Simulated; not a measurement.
**VOs (Pm-3m): convergence test of the plane-wave cutoff in Python**

How high a cutoff does VOs (Pm-3m) need? Wanted for VOs (Pm-3m): a convergence test of the plane-wave cutoff.

Computed with the Python package of the program. Level of theory: DFT r2SCAN+D4, plane waves, PAW.

**1. The structure**

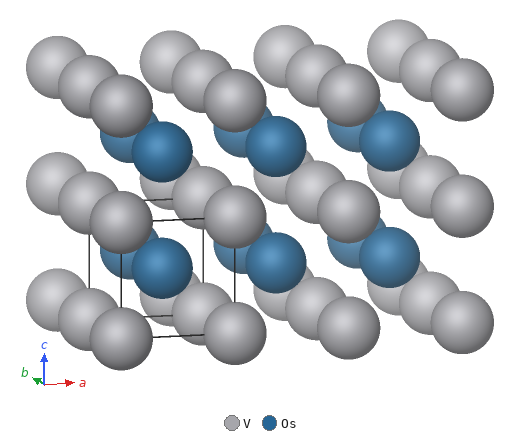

The starting structure, viewed slightly off an axis; vanadium grey, osmium blue. 3×2×2 cells are drawn. Atoms on cell faces are repeated.

No structure file is read: the coordinates are typed or built in the script.

**2. The code**

Contents of ecut.py:

```python
"""Cutoff test for VOs."""

import warnings

import dft as az
import pandas as pd

warnings.simplefilter("ignore", az.DeckWarning)

xtal = (
    az.Lattice.cubic(3.016574)
    .space_group(221)
    .atom("V", (0.0, 0.0, 0.0))
    .atom("Os", (0.5, 0.5, 0.5))
    .moments(V=1.0)
)

base = (
    xtal.calculation()
    .functional(az.Functional.R2SCAN, dispersion="d4")
    .kpoints(7, 7, 7, center="gamma")
    .occupations("Gaussian", width=0.1)
    .spin(az.SpinTreatment.COLLINEAR)
    .stress()
)

rows = []
for value in [250, 350, 450, 550]:
    rep = base.basis(value).run(threads=1).report
    rows.append((value, rep["free_energy_ev"] / len(rep["lattice"]["sites"]), rep["n_iterations"], sum(rep["stress_gpa"][i][i] for i in range(3)) / 3, rep["magnetization_mub"], rep["n_pw"]))

table = pd.DataFrame(rows, columns=["cutoff (eV)", "F/atom (eV)", "iterations", "P (GPa)", "moment (muB)", "plane waves"])
print(table.round(5).to_string(index=False))

# the last row is the reference
for row in rows[:-1]:
    shift = 1000 * (row[1] - rows[-1][1])
    print(f"{row[0]}: {shift:+.2f} meV/atom" + ("  (within 5 meV)" if abs(shift) < 5 else ""))
```

**3. The calls as engine input**

The package turns the script's settings into the engine's input (first run):

```yaml
crystal:
  lattice:
    bravais: cubic
    a: 3.016574
  space_group: 221
  atoms:
    - { symbol: V, position: [0.0, 0.0, 0.0] }
    - { symbol: Os, position: [0.5, 0.5, 0.5] }
basis:
  ecutwfc: 250.0
kpoints:
  mp_grid:
    grid: [7, 7, 7]
    shift: [0.0, 0.0, 0.0]
hamiltonian:
  xc: r2scan
  dispersion: d4
magnetization:
  spin_polarized: true
  per_species:
    V: 1.0
scf:
  occupations:
    method: gaussian
    width: 0.1
output:
  stress: true
```

**4. Launch**

Run with:

```console
$ python ecut.py
```

Log:

```text
 cutoff (eV)  F/atom (eV)  iterations  P (GPa)  moment (muB)  plane waves
         250  -7156.60685          16 -0.81257       0.75849          251
         350  -7157.82970          17 -4.07664       0.73535          437
         450  -7157.84514          16 -3.99775       0.73623          619
         550  -7157.84769          16 -3.99573       0.73664          799
250: +1240.84 meV/atom
350: +17.99 meV/atom
450: +2.55 meV/atom  (within 5 meV)
```

Run time: 27 s. Hardware: 1 thread of Arm Neoverse V1, shared host; peak memory 0.5 GiB.

**5. Inputs of later runs**

The engine's inputs for the other runs:

Run 2, against run 1:

```diff
@@ -10 +10 @@
-  ecutwfc: 250.0
+  ecutwfc: 350.0
```

Run 3, against run 1:

```diff
@@ -10 +10 @@
-  ecutwfc: 250.0
+  ecutwfc: 450.0
```

Run 4, against run 1:

```diff
@@ -10 +10 @@
-  ecutwfc: 250.0
+  ecutwfc: 550.0
```

**6. What each run gave**

One row for each of the 4 runs:

| run | cutoff (eV) | energy from run 4 (meV/atom) | pressure (GPa) | moment (μB/cell) | SCF cycles | CPU time (s) |
| --- | --- | --- | --- | --- | --- | --- |
| 1 | 250 | 1240.84 | -0.81 | 0.76 | 16 | 3.4 |
| 2 | 350 | 17.99 | -4.08 | 0.74 | 17 | 5.7 |
| 3 | 450 | 2.55 | -4.00 | 0.74 | 16 | 7.9 |
| 4 | 550 | 0.00 | -4.00 | 0.74 | 16 | 8.4 |

Energies are free energies F = E - TS of the smeared occupations. 

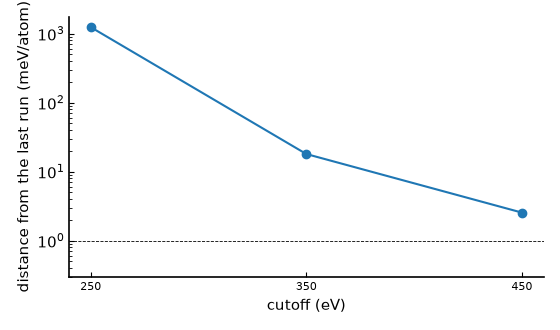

How far each run lies from the last one; the dashed line marks 1 meV/atom.

**7. Results**

| quantity | value |
| --- | --- |
| runs compared | 4 |
| last run but one, from the last | +2.55 meV/atom |
| within 5 meV/atom of the last run from | 450 |

What this shows: Runs 1, 2, 3: each has a cutoff under the recommended one, so what rests on them isn't a property of the system. From 450 eV on it stays within 5 meV an atom of the value at 550 eV; the first row (250 eV) is off by 1240.8 meV and the last but one by 2.55 meV. The energy falls steadily, as expected when plane waves are added. The pressure moves from -0.81 to -4.00 GPa (the program's stress holds a Pulay correction, so it settles early). The last run costs about 2.4 times the first. For a metal this k-point mesh is coarse: on a finer one energies can move by several to tens of meV an atom and pressures by half a GPa or more, differences at one mesh by less. The overall sign of a collinear moment is arbitrary, and semilocal functionals can give small moments to compounds that are paramagnetic. Pressure is positive in compression. Spin-orbit coupling, which matters for elements this heavy, is left out. r2SCAN tends to overestimate the moments of itinerant magnets. The structure comes from a database of computed cells and needn't be a stable or known phase. Shifts are counted from the last row, which is itself no proven limit.
